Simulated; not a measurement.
# Neighbours in Rb₂PdCl₄, shell by shell

Rb₂PdCl₄ (space group P4/mmm, No. 123), a = 7.260 Å and c = 4.341 Å. The picture shows the structure after relaxing cell and atoms with r²SCAN.

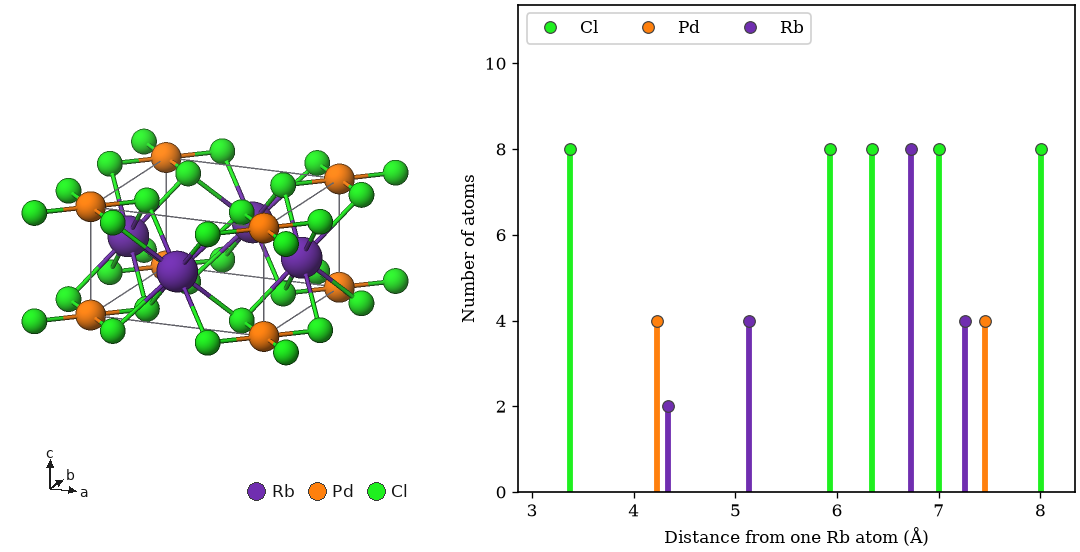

Counting outward from one Rb, the atoms come in shells: 8 Cl at 3.37 Å, 4 Pd at 4.23 Å, 2 Rb at 4.34 Å and 4 Rb at 5.13 Å. A pair distribution function has its peaks at these distances, each broadened by the atoms' motion. The nearest other Rb atoms lie 4.34 Å away, 1.29 times as far as the first shell.

```
distance (Å)  element  atoms
       3.370       Cl      8
       4.229       Pd      4
       4.341       Rb      2
       5.133       Rb      4
       5.932       Cl      8
       6.343       Cl      8
       6.723       Rb      8
       7.003       Cl      8
       7.260       Rb      4
       7.455       Pd      4
       8.004       Cl      8
```

The run says nothing on whether this crystal structure is the stable one.

Cost of the run (cell relaxation, r2SCAN, Rb2PdCl4, 7 atoms, k-mesh 4×4×6, cutoff 500 eV): 1.9 min of wall time on 1 thread of Arm Neoverse N1, shared host.
